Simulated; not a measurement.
## CaAl2SiO6 (C2): the host for defect calculations

Aim: the runs on the perfect crystal CaAl2SiO6 (C2) that a defect calculation needs first.

Program: an electronic-structure code. Level of theory: plane-wave PAW DFT, PBEsol; single point of the host's primitive cell on a dense mesh; PAW set soft_1, in the first sound run; inputs show where later runs differ. Results are calculated unless marked as measured.

## 1. Starting point

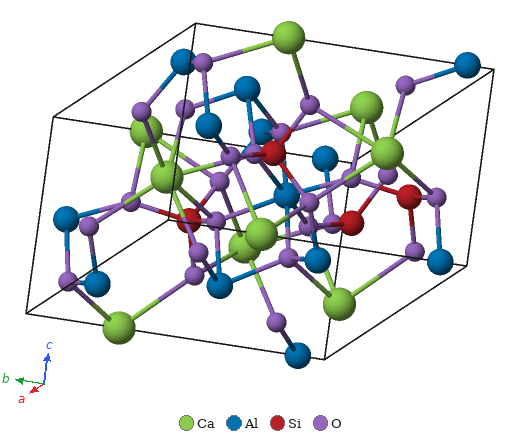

The cell as given, from a free direction (calcium green, aluminium blue, silicon red, oxygen purple). This picture shows the conventional cell, with its axes. Some periodic images of atoms are drawn too.

## 2. Primitive cell on a dense mesh

A dense mesh gives the host's converged energy, against which the supercell's sampling is tested.

The input, dense/input.yaml:

```yaml
crystal:
  lattice:
    - [4.8125973616, -4.3113314834, 0.0068615684]
    - [4.8125973616, 4.3113314834, 0.0068615684]
    - [-1.4568410419, 0.0, 5.072811741]
  atoms:
    - { symbol: Ca, position: [0.3118398546, 0.6881601454, 0.0] }
    - { symbol: Ca, position: [0.6880770581, 0.3119229419, 0.5] }
    - { symbol: Al, position: [0.3848771246, 0.1853066669, 0.96238049] }
    - { symbol: Al, position: [0.8146933331, 0.6151228754, 0.03761951] }
    - { symbol: Al, position: [0.9112236237, 0.0887763763, 0.0] }
    - { symbol: Al, position: [0.0898031068, 0.9101968932, 0.5] }
    - { symbol: Si, position: [0.6130533011, 0.8055639368, 0.5329712855] }
    - { symbol: Si, position: [0.1944360632, 0.3869466989, 0.4670287145] }
    - { symbol: O, position: [0.1788532455, 0.0118181965, 0.863368191] }
    - { symbol: O, position: [0.6437688049, 0.1002924557, 0.0750292823] }
    - { symbol: O, position: [0.3732243045, 0.3429620597, 0.7238749401] }
    - { symbol: O, position: [0.9881818035, 0.8211467545, 0.136631809] }
    - { symbol: O, position: [0.8997075443, 0.3562311951, 0.9249707177] }
    - { symbol: O, position: [0.6570379403, 0.6267756955, 0.2761250599] }
    - { symbol: O, position: [0.8049743813, 0.9696755135, 0.6175136141] }
    - { symbol: O, position: [0.3733509694, 0.9048606044, 0.4438349097] }
    - { symbol: O, position: [0.6187650259, 0.6713323669, 0.7643368684] }
    - { symbol: O, position: [0.0303244865, 0.1950256187, 0.3824863859] }
    - { symbol: O, position: [0.0951393956, 0.6266490306, 0.5561650903] }
    - { symbol: O, position: [0.3286676331, 0.3812349741, 0.2356631316] }
basis:
  ecutwfc: 420
  xc_grid: 2
hamiltonian:
  xc: pbesol
  pseudopotentials: { kind: paw, paw: { folder: soft_1 }, xc_functional: pbe }
kpoints:
  mp_grid: { grid: [5, 5, 6] }
scf:
  occupations: { method: fermi_dirac, width: 0.01 }
  max_iter: 80
```

The run is started by

```bash
> dft run input.yaml --threads 4 --pin off --max-ram 7536MiB --backend cpu --events-out ev --progress --plain --runs-dir out
```

Numbers of over 12 decimals in the logs are rounded to 6 here.

Output:

```text
Engine: dft, aarch64-unknown-linux-gnu
Pseudopotentials: kind: paw
Pseudopotential: Ca, paw, valence charge 10, recommended cutoff 420 eV (normal), soft_1/Ca.paw
Pseudopotential: Al, paw, valence charge 3, recommended cutoff 420 eV (normal), soft_1/Al.paw
Pseudopotential: Si, paw, valence charge 4, recommended cutoff 420 eV (normal), soft_1/Si.paw
Pseudopotential: O, paw, valence charge 6, recommended cutoff 420 eV (normal), soft_1/O.paw
Functional definition: PBEsol
  exchange = pbesol_x
  correlation = pbesol_c
Crystal: 20 atoms, lattice volume = 210.595 Å³
Basis set: ecut = 420 eV, 4125 PW (Γ), exchange–correlation on 90×90×72 points (8 copies of the dense FFT grid, shifted against one another)
Bands: 76, of which v1, the nominal top of the filled ones, is band 56 counted from 1 (55 counted from 0)
Symmetry: 2 space group operations
Space group: C2 (ITA 5), of the structure as read, at distance tolerance 5.9e-5 Å
k-points: 48 of 150 (time reversal used)
Non-local potential: Ca, projectors of the file, l = 0: 3, l = 1: 2, l = 2: 2
Non-local potential: Al, projectors of the file, l = 0: 2, l = 1: 2, l = 2: 1
Non-local potential: Si, projectors of the file, l = 0: 2, l = 1: 2, l = 2: 1
Non-local potential: O, projectors of the file, l = 0: 2, l = 1: 2, l = 2: 1
PAW form: soft (Blöchl's): semilocal exchange-correlation on the pseudo side does not see the compensation charge
PAW frozen core: Ca, regenerated for the run's functional, and the local potential with it (the file was generated under x = pbe(κ = 0.804, μ = 0.219515), c = pbe(β = 0.066725))
PAW frozen core: Al, regenerated for the run's functional, and the local potential with it (the file was generated under x = pbe(κ = 0.804, μ = 0.219515), c = pbe(β = 0.066725))
PAW frozen core: Si, regenerated for the run's functional, and the local potential with it (the file was generated under x = pbe(κ = 0.804, μ = 0.219515), c = pbe(β = 0.066725))
PAW frozen core: O, regenerated for the run's functional, and the local potential with it (the file was generated under x = pbe(κ = 0.804, μ = 0.219515), c = pbe(β = 0.066725))
PAW one-centre angular grid: Ca, 110 points (default); XC on 64 Gauss nodes
PAW one-centre angular grid: Al, 110 points (default); XC on 64 Gauss nodes
PAW one-centre angular grid: Si, 110 points (default); XC on 64 Gauss nodes
PAW one-centre angular grid: O, 110 points (default); XC on 64 Gauss nodes
Initial density: superposition of atomic densities (chi_scale 0.1, normalization cell, long waves kept (reshape's long-wave potential 0.16 eV rms))
Initial wavefunctions: pseudopotential atomic-orbital guess
Functional: x = pbesol(κ = 0.804, μ = 0.123457), c = pbesol(β = 0.046)
SCF iter   1: F=—  HF=-13698.701859 eV  |F-HF|=—  |Δ(HF+E_count)|=         —  Δρ=9.18e-2  dr2=2.63e1  ethr=3.10e-3  ⟨swp⟩=8.1  Hψ=18916  notcnv=0  defer=353
preconditioner: auto → Resta (q_TF=auto, 2.456 Å⁻¹)  ε∞=3.9  [insulator: Δε(μ)=4.457 eV  Ē_g=15.513 eV  σ=0.010 eV  W_gap=1.00  n_scr=46 (ndim 8)  ℏωp=26.6 eV  f_vac=0.000  D(μ)=0.00/eV (n_scr^D=0)  ε∞_Penn≈3.9]
SCF iter   2: F=—  HF=-13691.372742 eV  |F-HF|=—  |Δ(HF+E_count)|=    7.33e0  Δρ=4.08e-2  dr2=4.90e0  ethr=3.10e-3  ⟨swp⟩=3.0  Hψ=7365  notcnv=0  defer=734
SCF iter   3: F=—  HF=-13689.902062 eV  |F-HF|=—  |Δ(HF+E_count)|=    1.47e0  Δρ=1.41e-2  dr2=5.19e-1  ethr=3.10e-3  ⟨swp⟩=4.3  Hψ=9937  notcnv=0  defer=703
SCF iter   4: F=—  HF=-13689.799155 eV  |F-HF|=—  |Δ(HF+E_count)|=   1.03e-1  Δρ=5.28e-3  dr2=4.13e-2  ethr=4.63e-4  ⟨swp⟩=3.8  Hψ=5480  notcnv=0  defer=703
SCF iter   5: F=—  HF=-13689.797979 eV  |F-HF|=—  |Δ(HF+E_count)|=   1.18e-3  Δρ=1.80e-3  dr2=5.63e-3  ethr=3.68e-5  ⟨swp⟩=3.5  Hψ=5890  notcnv=0  defer=173
automatic band count: iteration 5 solves 65 bands in place of 76: the levels show a gap, and the empty bands left out lie too high to hold charge; the band table lists the bands solved (type scf.n_extra_bands for more)
SCF iter   6: F=—  HF=-13689.798153 eV  |F-HF|=—  |Δ(HF+E_count)|=   1.74e-4  Δρ=6.45e-4  dr2=7.35e-4  ethr=5.02e-6  ⟨swp⟩=2.2  Hψ=5048  notcnv=0  defer=173
SCF iter   7: F=—  HF=-13689.798323 eV  |F-HF|=—  |Δ(HF+E_count)|=   1.70e-4  Δρ=1.56e-4  dr2=5.15e-5  ethr=6.56e-7  ⟨swp⟩=2.0  Hψ=4903  notcnv=0  defer=173
SCF iter   8: F=—  HF=-13689.798358 eV  |F-HF|=—  |Δ(HF+E_count)|=   3.52e-5  Δρ=1.05e-4  dr2=1.73e-5  ethr=4.60e-8  ⟨swp⟩=2.0  Hψ=5134  notcnv=0  defer=173
SCF iter   9: F=—  HF=-13689.798355 eV  |F-HF|=—  |Δ(HF+E_count)|=   2.92e-6  Δρ=1.94e-5  dr2=5.55e-7  ethr=1.54e-8  ⟨swp⟩=2.0  Hψ=4933  notcnv=0  defer=173
SCF iter  10: F=-13689.798355 eV  HF=-13689.798355 eV  |F-HF|=6.44e-9  |Δ(HF+E_count)|=   1.80e-7  Δρ=3.98e-6  dr2=3.11e-8  ethr=1.88e-10  ⟨swp⟩=13.9  Hψ=10077  notcnv=0
SCF 1 converged in 10 iterations: F = -13689.798355 eV  dr2 = 3.11e-8
  greatest PAW one-centre occupation: 0.995 electrons in one spin orbital (limit 2), on the Ca atom at site 0 (counted from 0), in its partial waves of l = 0
SCF converged after 10 iterations
Free energy (F): -13689.798355 eV
Harris-Foulkes:  -13689.798355 eV  (|F-HF|=6.44e-9)
Internal energy: -13689.798355 eV  (E = F + TS)
E sigma→0 (E₀):  -13689.798355 eV
Fermi energy:    8.990399 eV
--- Per-component energies (eV) ---
  E_band       = -265.284199
  E_kinetic    = 2754.937505
  E_local      = -5556.326160  (includes V_loc(G=0)·N_el)
  E_nonlocal   = 897.200103
  E_hartree    = 1984.369026
  E_xc         = -1379.268355
  E_vxc        = -1639.264368  (∫ρ·V_xc dr)
  E_paw        = -6400.767611  (= ΣΔE_a)
  E_vpaw       = -690.582495  (= ΣTr[D̂ρ^β])
  E_aug_tail   = 0.009559  (compensation charges beyond the density's cutoff)
  E_ewald      = -5990.753143
  E_core_change = 0.800722  (= ΣΔE_core)
  E_smearing   = -0.000000  (= −TS)
  E_closure    = 0.000000  (closes the sum)
  Σ components = -13689.798355   (vs F -13689.798355, Δ=0.00e0)
```

It took 42 s on 4 threads of Arm Neoverse N1, shared host; peak memory 0.93 GiB; 2.7 min of CPU time.

In the SCF lines HF is the Harris–Foulkes energy and dr2 the Hartree energy of the density residual, in eV; the loop may stop once dr2 is under the threshold and the program's other checks hold. Hψ counts applications of the Hamiltonian.

## 3. Self-consistent run

This step: plane-wave PAW DFT, PBEsol; single point of the defect-free supercell, a test of its k-points; PAW set soft_1.

System of this step: CaAl2SiO6 (C2). The cell holds 80 atoms: 8 Ca, 16 Al, 8 Si and 48 O. Its edges and angles: a = 10.110 Å, b = 9.623 Å, c = 12.923 Å, α = 50.7°, β = 62.5°, γ = 81.8°.

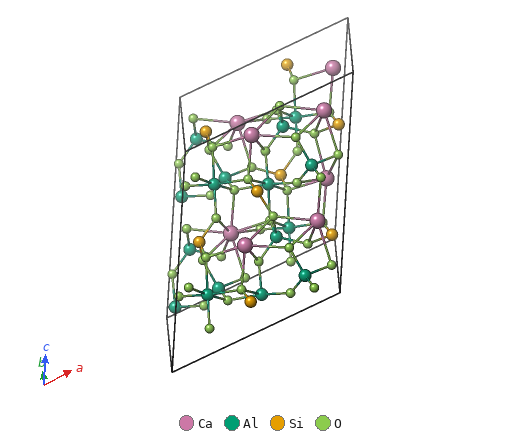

The cell of this step (calcium pink, aluminium teal, silicon orange, oxygen green).

The input, pristine.sampling/input.yaml:

```yaml
crystal:
  lattice:
    - [-1.4568410419, 8.6226629668, 5.072811741]
    - [8.1683536812, 0.0, 5.0865348778]
    - [9.6251947232, 8.6226629668, 0.0137231368]
  atoms:
    - { symbol: Ca, position: [0.3440800727, 0.6559199273, 0.3440800727] }
    - { symbol: Ca, position: [0.3440800727, 0.6559199273, 0.8440800727] }
    - { symbol: Ca, position: [0.8440800727, 0.1559199273, 0.3440800727] }
    - { symbol: Ca, position: [0.8440800727, 0.1559199273, 0.8440800727] }
    - { symbol: Ca, position: [0.405961471, 0.094038529, 0.405961471] }
    - { symbol: Ca, position: [0.405961471, 0.094038529, 0.905961471] }
    - { symbol: Ca, position: [0.905961471, 0.594038529, 0.405961471] }
    - { symbol: Ca, position: [0.905961471, 0.594038529, 0.905961471] }
    - { symbol: Al, position: [0.2887516827, 0.6736288073, 0.1114630884] }
    - { symbol: Al, position: [0.2887516827, 0.6736288073, 0.6114630884] }
    - { symbol: Al, position: [0.7887516827, 0.1736288073, 0.1114630884] }
    - { symbol: Al, position: [0.7887516827, 0.1736288073, 0.6114630884] }
    - { symbol: Al, position: [0.1114630884, 0.9261564215, 0.2887516827] }
    - { symbol: Al, position: [0.1114630884, 0.9261564215, 0.7887516827] }
    - { symbol: Al, position: [0.6114630884, 0.4261564215, 0.2887516827] }
    - { symbol: Al, position: [0.6114630884, 0.4261564215, 0.7887516827] }
    - { symbol: Al, position: [0.0443881882, 0.9556118118, 0.0443881882] }
    - { symbol: Al, position: [0.0443881882, 0.9556118118, 0.5443881882] }
    - { symbol: Al, position: [0.5443881882, 0.4556118118, 0.0443881882] }
    - { symbol: Al, position: [0.5443881882, 0.4556118118, 0.5443881882] }
    - { symbol: Al, position: [0.2050984466, 0.2949015534, 0.2050984466] }
    - { symbol: Al, position: [0.2050984466, 0.2949015534, 0.7050984466] }
    - { symbol: Al, position: [0.7050984466, 0.7949015534, 0.2050984466] }
    - { symbol: Al, position: [0.7050984466, 0.7949015534, 0.7050984466] }
    - { symbol: Si, position: [0.4599589922, 0.0730122933, 0.1362963257] }
    - { symbol: Si, position: [0.4599589922, 0.0730122933, 0.6362963257] }
    - { symbol: Si, position: [0.9599589922, 0.5730122933, 0.1362963257] }
    - { symbol: Si, position: [0.9599589922, 0.5730122933, 0.6362963257] }
    - { symbol: Si, position: [0.1362963257, 0.3307323888, 0.4599589922] }
    - { symbol: Si, position: [0.1362963257, 0.3307323888, 0.9599589922] }
    - { symbol: Si, position: [0.6362963257, 0.8307323888, 0.4599589922] }
    - { symbol: Si, position: [0.6362963257, 0.8307323888, 0.9599589922] }
    - { symbol: O, position: [0.3422574727, 0.5211107183, 0.0742250028] }
    - { symbol: O, position: [0.3422574727, 0.5211107183, 0.5742250028] }
    - { symbol: O, position: [0.8422574727, 0.0211107183, 0.0742250028] }
    - { symbol: O, position: [0.8422574727, 0.0211107183, 0.5742250028] }
    - { symbol: O, position: [0.2156302387, 0.8593990436, 0.0126315867] }
    - { symbol: O, position: [0.2156302387, 0.8593990436, 0.5126315867] }
    - { symbol: O, position: [0.7156302387, 0.3593990436, 0.0126315867] }
    - { symbol: O, position: [0.7156302387, 0.3593990436, 0.5126315867] }
    - { symbol: O, position: [0.1753253178, 0.5485496223, 0.3095435598] }
    - { symbol: O, position: [0.1753253178, 0.5485496223, 0.8095435598] }
    - { symbol: O, position: [0.6753253178, 0.0485496223, 0.3095435598] }
    - { symbol: O, position: [0.6753253178, 0.0485496223, 0.8095435598] }
    - { symbol: O, position: [0.0742250028, 0.0624068063, 0.3422574727] }
    - { symbol: O, position: [0.0742250028, 0.0624068063, 0.8422574727] }
    - { symbol: O, position: [0.5742250028, 0.5624068063, 0.3422574727] }
    - { symbol: O, position: [0.5742250028, 0.5624068063, 0.8422574727] }
    - { symbol: O, position: [0.0126315867, 0.912339131, 0.2156302387] }
    - { symbol: O, position: [0.0126315867, 0.912339131, 0.7156302387] }
    - { symbol: O, position: [0.5126315867, 0.412339131, 0.2156302387] }
    - { symbol: O, position: [0.5126315867, 0.412339131, 0.7156302387] }
    - { symbol: O, position: [0.3095435598, 0.9665815001, 0.1753253178] }
    - { symbol: O, position: [0.3095435598, 0.9665815001, 0.6753253178] }
    - { symbol: O, position: [0.8095435598, 0.4665815001, 0.1753253178] }
    - { symbol: O, position: [0.8095435598, 0.4665815001, 0.6753253178] }
    - { symbol: O, position: [0.4062696164, 0.2112439977, 0.1760809497] }
    - { symbol: O, position: [0.4062696164, 0.2112439977, 0.6760809497] }
    - { symbol: O, position: [0.9062696164, 0.7112439977, 0.1760809497] }
    - { symbol: O, position: [0.9062696164, 0.7112439977, 0.6760809497] }
    - { symbol: O, position: [0.0352419702, 0.4085929395, 0.2305128474] }
    - { symbol: O, position: [0.0352419702, 0.4085929395, 0.7305128474] }
    - { symbol: O, position: [0.5352419702, 0.9085929395, 0.2305128474] }
    - { symbol: O, position: [0.5352419702, 0.9085929395, 0.7305128474] }
    - { symbol: O, position: [0.0727859213, 0.6915509471, 0.4534977492] }
    - { symbol: O, position: [0.0727859213, 0.6915509471, 0.9534977492] }
    - { symbol: O, position: [0.5727859213, 0.1915509471, 0.4534977492] }
    - { symbol: O, position: [0.5727859213, 0.1915509471, 0.9534977492] }
    - { symbol: O, position: [0.1760809497, 0.2064054362, 0.4062696164] }
    - { symbol: O, position: [0.1760809497, 0.2064054362, 0.9062696164] }
    - { symbol: O, position: [0.6760809497, 0.7064054362, 0.4062696164] }
    - { symbol: O, position: [0.6760809497, 0.7064054362, 0.9062696164] }
    - { symbol: O, position: [0.2305128474, 0.325652243, 0.0352419702] }
    - { symbol: O, position: [0.2305128474, 0.325652243, 0.5352419702] }
    - { symbol: O, position: [0.7305128474, 0.825652243, 0.0352419702] }
    - { symbol: O, position: [0.7305128474, 0.825652243, 0.5352419702] }
    - { symbol: O, position: [0.4534977492, 0.7821653824, 0.0727859213] }
    - { symbol: O, position: [0.4534977492, 0.7821653824, 0.5727859213] }
    - { symbol: O, position: [0.9534977492, 0.2821653824, 0.0727859213] }
    - { symbol: O, position: [0.9534977492, 0.2821653824, 0.5727859213] }
basis:
  ecutwfc: 420
  xc_grid: 2
hamiltonian:
  xc: pbesol
  pseudopotentials: { kind: paw, paw: { folder: soft_1 }, xc_functional: pbe }
kpoints:
  mp_grid: { grid: [1, 1, 1], shift: [0.25, 0.25, 0.25] }
scf:
  occupations: { method: fermi_dirac, width: 0.01 }
  max_iter: 80
```

Output:

```text
[...]
Crystal: 80 atoms, lattice volume = 842.379 Å³
Basis set: ecut = 420 eV, 16435 PW (Γ), exchange–correlation on 144×144×180 points (8 copies of the dense FFT grid, shifted against one another)
Bands: 304, of which v1, the nominal top of the filled ones, is band 224 counted from 1 (223 counted from 0)
Symmetry: 4 space group operations
k-points: 1
[...]
SCF iter   1: F=—  HF=-54794.805699 eV  |F-HF|=—  |Δ(HF+E_count)|=         —  Δρ=9.18e-2  dr2=1.04e2  ethr=3.10e-3  ⟨swp⟩=7.0  Hψ=1447  notcnv=0  defer=53
[...]
SCF iter  10: F=-54759.168042 eV  HF=-54759.168042 eV  |F-HF|=2.14e-8  |Δ(HF+E_count)|=   7.54e-7  Δρ=3.70e-6  dr2=1.05e-7  ethr=1.88e-10  ⟨swp⟩=13.0  Hψ=970  notcnv=0
SCF 1 converged in 10 iterations: F = -54759.168042 eV  dr2 = 1.05e-7
[...]
SCF converged after 10 iterations
Free energy (F): -54759.168042 eV
[...]
Internal energy: -54759.168042 eV  (E = F + TS)
E sigma→0 (E₀):  -54759.168042 eV
Fermi energy:    9.158110 eV
[...]
```

Wall time 27 s (4 threads); peak memory 1.6 GiB; 100 s of CPU time.

Numbers from this step:

| Quantity | Value |
| --- | --- |
| energy over dense mesh | 3.17e-4 eV/atom |

(Part 1 of 3 ends here.)

[Logs are printed without paths, hosts, clocks, repeated set-up lines and the standing remarks that a program may print on its own settings, such as how far it seeks lower states.]

[Hosts, paths, dates, database ids (printed as entryN), source tags and the programs' standing remarks are cut or masked in the printed files.]

[Runs of the host that timed out are not shown.]

[For some hosts the program warned that the k-mesh of the response run may be too coarse for force constants and the static dielectric constant; such warnings are not always shown.]
